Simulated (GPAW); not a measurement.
System: Si, space group Fd-3m (No. 227).

Starting cell:
```xyz
2
Lattice="0.0000 2.7248 2.7248 2.7248 0.0000 2.7248 2.7248 2.7248 0.0000" Properties=species:S:1:pos:R:3 pbc="T T T"
Si    2.7248    2.7248    2.7248
Si    4.0872    4.0872    4.0872
```

How it was computed, with GPAW 26.7.0: PAW DFT in plane waves, on a grid or in atomic orbitals, no spin polarisation; elastic constants in Voigt order on the axes of the given cell. Level: r2SCAN.

```json
{"setting": "k mesh", "value": "8×8×8"}
{"setting": "occupations", "value": "Fermi–Dirac"}
{"setting": "smearing width", "value": "0.05 eV"}
{"setting": "potentials", "value": "GPAW PAW data sets (gpaw data 1.2.1)"}
{"setting": "wave cutoff", "value": "600 eV"}
{"setting": "read at", "value": "relaxed cell"}
{"setting": "program settings", "value": "basis pw, grid held yes"}
```

The cell shown is the relaxed one, at which the result was read.

Describe the result: the sound velocities against the direction of travel in the xy, xz and yz planes, from the elastic constants and the density.

Along x the longitudinal wave runs at 8.51 km/s and the transverse ones at 5.92 and 5.92 km/s, the same along y and z; along x + y they run at 9.20, 5.92 and 4.79 km/s (density 2.31 g/cm³). Over all directions E runs from 134 to 190 GPa, a ratio of 1.41. E is 134 GPa along x, y and z alike, and 190 GPa along the body diagonal x + y + z. The Hill averages are K = 96 GPa and G = 68 GPa; K/G = 1.41.

Stiffness matrix C (GPa), Voigt order:
```
       xx     yy     zz    yz    xz    xy
xx  167.1   61.2   61.2   0.0   0.0   0.0
yy   61.2  167.1   61.2   0.0   0.0   0.0
zz   61.2   61.2  167.1   0.0   0.0   0.0
yz    0.0    0.0    0.0  80.9   0.0   0.0
xz    0.0    0.0    0.0   0.0  80.9   0.0
xy    0.0    0.0    0.0   0.0   0.0  80.9
```

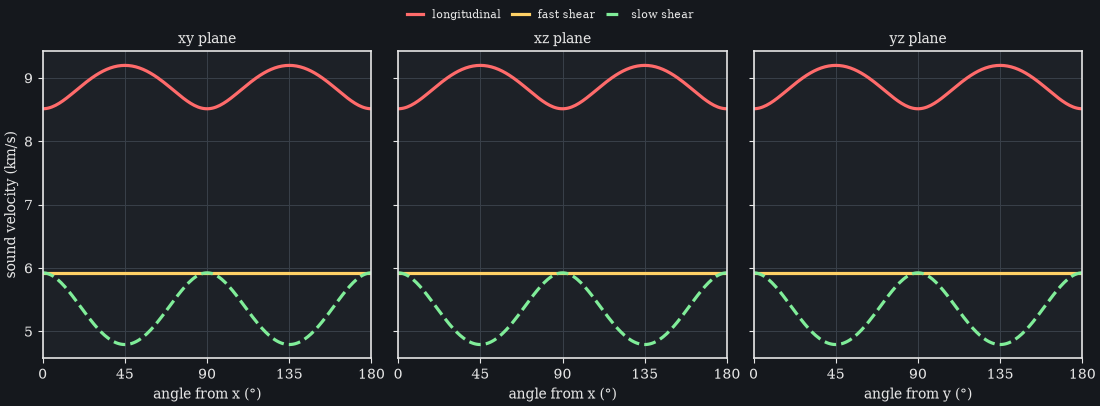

The r2SCAN elastic-constant run behind this (2 atoms in its input) needed 14 min (wall time) on one thread of Arm Neoverse V1. The host was shared, so the time is rough.
